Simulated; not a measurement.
## PdRh: 5 runs along one coordinate

System: PdRh (2 atoms in the cell).
Method: Kohn-Sham DFT of a periodic cell, PBEsol, all-electron LAPW, scalar-relativistic, no spin polarisation.

The 5 runs differ only in the geometry, by a strain of the cell at fixed fractional positions. Against run 3, the strain is εxx = η and εyy = η. The structure derives from a Materials Project entry.

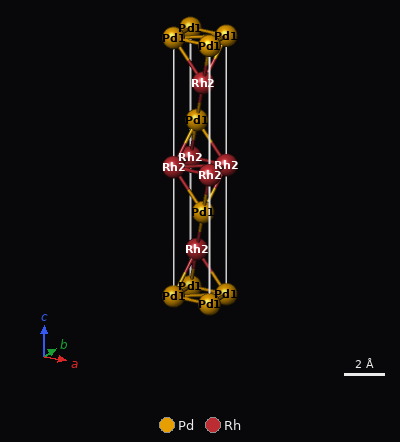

Figure 1. The structure of run 3 (ball-and-stick view of the cell 3 times as large as that of the calculation, set on its symmetry axes, seen slightly off an axis; atoms are numbered from 1 in the order of the input).

### Input of run 3
```yaml
crystal:
  lattice:
    - [1.3792149729, 0.7962901359, 4.4952460509]
    - [-1.3792149729, 0.7962901359, 4.4952460509]
    - [0.0, -1.5925802718, 4.4952460509]
  atoms:
    - { symbol: Pd, position: [0.0, 0.0, 0.0] }
    - { symbol: Rh, position: [0.5, 0.5, 0.5] }
kpoints:
  mp_grid: { grid: [11, 11, 11] }
scf:
  occupations: { method: fermi_dirac, width: 0.05 }
hamiltonian:
  xc: pbesol
  pseudopotentials: { kind: all_electron, lapw: { basis_error: 0.001 } }
output:
  forces: true
  stress: true
  eigenvalues: true
```

Command:
```bash
dft run input.yaml --threads 1 --pin off --max-ram 3072MiB --backend cpu --events-out ev --progress --plain --runs-dir out
```

Run 4 differs from it as follows:
```diff
-    - [1.3792149729, 0.7962901359, 4.4952460509]
-    - [-1.3792149729, 0.7962901359, 4.4952460509]
-    - [0.0, -1.5925802718, 4.4952460509]
+    - [1.4067992724, 0.8122159386, 4.4952460509]
+    - [-1.4067992724, 0.8122159386, 4.4952460509]
+    - [0.0, -1.6244318772, 4.4952460509]
```

### Results, with one run withheld

| run | strain parameter η (%) | free energy per atom, from the lowest run given (meV) | pressure (GPa) |
| --- | --- | --- | --- |
| 1 | −4.0000 | 15.35 | 7.60 |
| 2 | −2.0000 | 0.00 | −3.33 |
| 3 | 0.0000 | 26.69 | −11.74 |
| 4 | 2.0000 | ? | ? |
| 5 | 4.0000 | 171.45 | −22.82 |

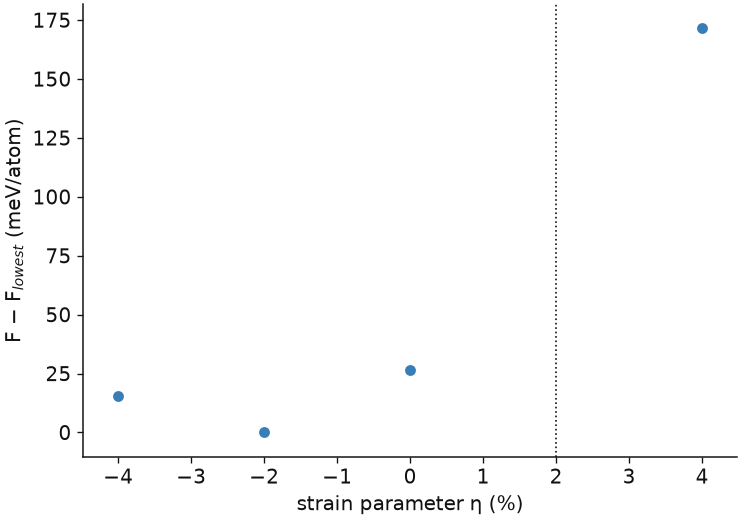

Figure 2. Free energy per atom of the runs given; the dotted line marks run 4.

What should run 4 give?

A quadratic polynomial in the coordinate, fitted to the 4 runs given, misses them by at most 2.53 meV per atom. With x = η + 0.5000, it reads F = 16.027 + 15.402 x + 4.2681 x² (meV per atom). At run 4 it gives 81.21 meV per atom, and the run itself gives 86.37. The fit has its minimum at η = −2.3043 %. So low a polynomial doesn't follow these energies more closely.

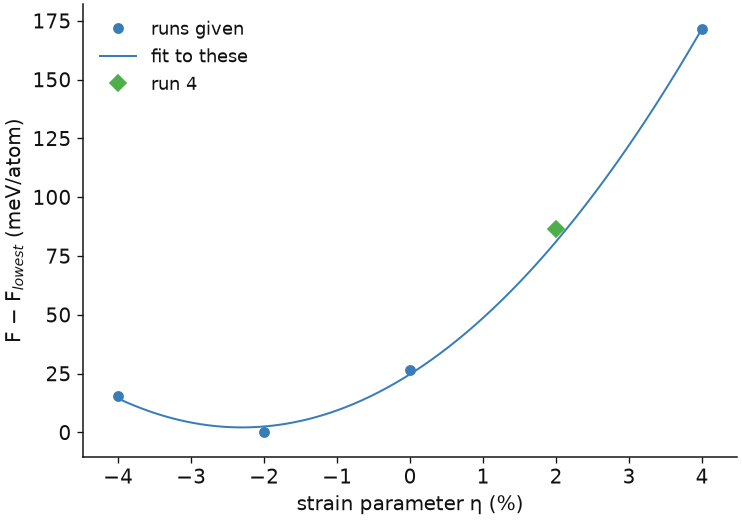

Figure 3. The fit and the withheld run.

### Output, shortened to warnings, some set-up lines, iterations and results (run 4)
```
Basis set: ecut = 260.28073804610324 eV, 299 PW (Γ), FFT grids on a1−a3, a2−a3, a3, exchange–correlation at level 2
Symmetry: 12 space group operations
k-points: 146 of 1331
Initial density: superposition of atomic densities (chi_scale 0.1, normalization cell, long waves kept (reshape's long-wave potential 0.00 eV rms))
[...]
SCF iter   1: F=—  HF=-267367.411291 eV  |F-HF|=—  |Δ(HF+E_count)|=         —  Δρ=1.29e-1  dr2=1.61e1  ethr=2.92e-2  ⟨swp⟩=2.0  Hψ=28911  notcnv=0
SCF iter   2: F=—  HF=-267374.830711 eV  |F-HF|=—  |Δ(HF+E_count)|=    7.42e0  Δρ=1.38e-1  dr2=1.60e1  ethr=2.92e-2  ⟨swp⟩=2.5  Hψ=13475  notcnv=0
SCF iter   3: F=—  HF=-267365.305048 eV  |F-HF|=—  |Δ(HF+E_count)|=    9.53e0  Δρ=6.88e-2  dr2=3.96e0  ethr=2.91e-2  ⟨swp⟩=2.0  Hψ=13286  notcnv=0
SCF iter   4: F=—  HF=-267363.974995 eV  |F-HF|=—  |Δ(HF+E_count)|=    1.33e0  Δρ=6.92e-2  dr2=5.15e0  ethr=7.19e-3  ⟨swp⟩=2.2  Hψ=13328  notcnv=0
SCF iter   5: F=—  HF=-267363.675444 eV  |F-HF|=—  |Δ(HF+E_count)|=   3.00e-1  Δρ=4.96e-2  dr2=2.62e0  ethr=7.19e-3  ⟨swp⟩=2.0  Hψ=12012  notcnv=0
[... 5 lines ...]
SCF iter  11: F=—  HF=-267363.326447 eV  |F-HF|=—  |Δ(HF+E_count)|=   9.24e-5  Δρ=1.02e-4  dr2=1.79e-6  ethr=9.53e-7  ⟨swp⟩=2.0  Hψ=14128  notcnv=0
SCF iter  12: F=—  HF=-267363.326444 eV  |F-HF|=—  |Δ(HF+E_count)|=   2.71e-6  Δρ=5.15e-5  dr2=1.38e-6  ethr=3.25e-9  ⟨swp⟩=2.0  Hψ=14128  notcnv=0
SCF iter  13: F=—  HF=-267363.326444 eV  |F-HF|=—  |Δ(HF+E_count)|=   3.19e-7  Δρ=1.84e-5  dr2=2.30e-7  ethr=2.51e-9  ⟨swp⟩=2.0  Hψ=14128  notcnv=0
SCF iter  14: F=-267363.326444 eV  HF=-267363.326444 eV  |F-HF|=8.71e-8  |Δ(HF+E_count)|=   1.16e-8  Δρ=7.24e-6  dr2=2.14e-8  ethr=4.17e-10  ⟨swp⟩=2.0  Hψ=14128  notcnv=0
SCF 1 converged in 14 iterations: F = -267363.326444 eV  dr2 = 2.14e-8
SCF converged after 14 iterations
Free energy (F): -267363.326444 eV
Harris-Foulkes:  -267363.326444 eV  (|F-HF|=8.71e-8)
Internal energy: -267363.292191 eV  (E = F + TS)
E sigma→0 (E₀):  -267363.309317 eV
Entropy (-TS):   -0.034253 eV (-17.126 meV/atom)
Fermi energy:    20.681385 eV
--- Per-component energies (eV) ---
  E_band       = -6025.515387
  E_kinetic    = 278747.365591
  E_xc         = -7568.633050
  E_electrostatic = -538542.024731  (all electrons and nuclei)
  E_smearing   = -0.034253  (= −TS)
  E_closure    = 0.000000  (closes the sum)
  E_atoms      = -267351.075886  (free atoms, spherical and without spin; not in F)
  Σ components = -267363.326444   (vs F -267363.326444, Δ=0.00e0)
  Basis errors (estimates in eV, not in F): energy 2.5e-4 per atom: plane waves 1.9e-4 (9.8e-5 summed), levels above the bands 5.1e-100, relativity 2.5e-8, radial functions 5.3e-5, core shells 1.3e-7; eigenvalues (radial functions only) 4.3e-6; not estimated: angular momenta, meshes, grids; target …
--- Forces (eV/Å), atoms counted from 1 ---
  atom   1  Pd     0.00000000     0.00000000    -0.00000000
  atom   2  Rh    -0.00000000     0.00000000    -0.00000000
  max |Σ_I F_I| component: 3.42e-30 eV/Å
--- Stress (GPa, compression-positive) ---
      -19.494423      -0.000000       0.000000
       -0.000000     -19.494423      -0.000000
        0.000000      -0.000000     -15.319456
  P = ⅓ Tr σ = -18.1028 GPa (-181.028 kbar)
```

Timing: 5 timed runs behind this (PBEsol single point; inputs of 2 atoms) needed 2.4 to 2.8 min of wall time each (median 2.5 min), on one thread of Intel Xeon at 2.5 GHz (Skylake/Cascade Lake). The hosts were shared with other jobs. The program was a development build.
